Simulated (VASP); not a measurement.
# Atoms in BaF₂

Frankdicksonite (BaF₂), cubic, space group Fm3̄m (No. 225), with a = 6.177 Å. This is the relaxed structure, by PBEsol in VASP.

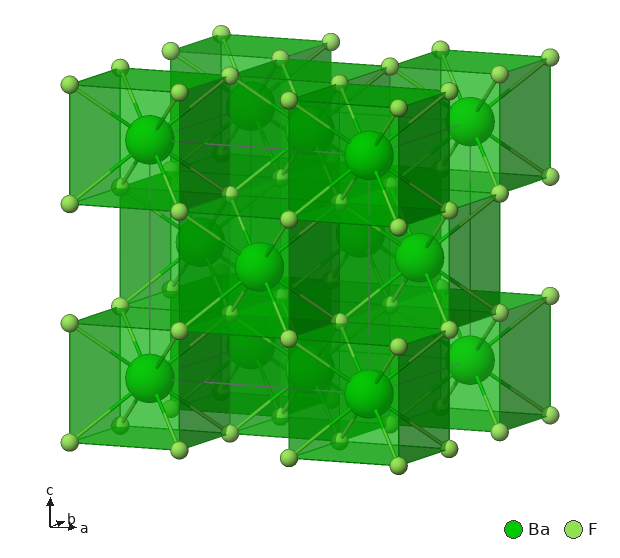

The Ba atoms sit inside the shaded polyhedra. The frame is the conventional cell. Atoms beyond the cell are drawn where they complete the neighbours of those inside.

Each Ba has eight F neighbours, 2.67 Å away, at the corners of a regular cube. The BaF₈ cubes share edges with one another. Each F is bound to four Ba. Taken together, the bonds run through the whole crystal in three dimensions.

The conventional cell holds 4 formula units in 235.7 Å³, which makes a density of 4.94 g/cm³.

Measured cost: 40 s on 4 MPI ranks of AMD EPYC 7R43 (Zen 3), shared host (VASP, cell relaxation, PBEsol, spin-orbit, BaF2, 3 atoms, k-mesh 6×6×6, cutoff 520 eV).
